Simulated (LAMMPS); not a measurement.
System: Ti, space group P6_3/mmc (No. 194).

Starting cell:
```
Ti
1.0
     2.95000    0.00000    0.00000
    -1.47500    2.55477    0.00000
     0.00000    0.00000    4.68000
Ti
2
Cartesian
  1.4750 0.8516 3.5100
  0.0000 1.7032 1.1700
```

Method: interatomic potential or force field; energies at scaled volumes of the given cell, shape and fractions fixed unless a setting frees them, counted from the fit's minimum, third-order Birch-Murnaghan fit (LAMMPS 22 Jul 2025 update 4).

```csv
setting,value
method,spline MEAM
potentials,Ti.meam.spline
```

What does the calculation give for the energy and pressure against volume? The volume takes the values 16.58, 16.93, 17.28, 17.64, 17.99, 18.34, 18.69 Å³/atom.

A third-order Birch–Murnaghan fit gives V0 = 17.39 Å³/atom, B0 = 115 GPa and B′ = 6.2. The energy is 15.48 meV/atom at volume 16.58 Å³/atom and 29.44 meV/atom at 18.69 Å³/atom; the lowest computed point is at volume 17.28 Å³/atom (0.32 meV/atom), in a single well. The pressure falls from 6.63 GPa at volume 16.58 Å³/atom to −6.62 GPa at 18.69 Å³/atom, and changes sign near 17.40 Å³/atom.

```
volume (Å³/atom)  energy (meV/atom)  pressure (GPa)
           16.58              15.48            6.63
           16.93               4.66            3.33
           17.28               0.32            0.73
           17.64               1.20           -1.50
           17.99               6.73           -3.49
           18.34              16.36           -5.21
           18.69              29.44           -6.62
```

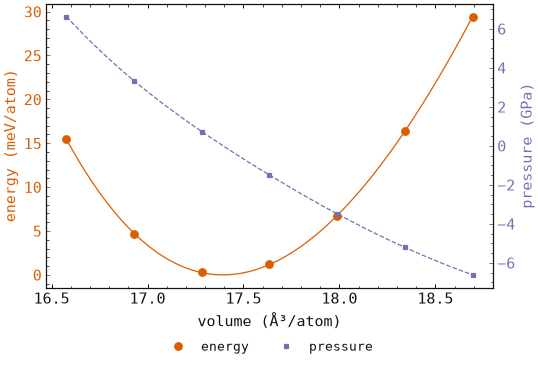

Caveats: shape and atomic fractions are frozen while scaling, which makes layered, chain and framework solids too stiff.

A run of the LAMMPS calculation behind this took 0.09 s of wall time on one thread of Arm Neoverse V1. Launch command: `lmp -in in.lammps -log none -nocite`. The host was shared with other jobs, which can slow a run.
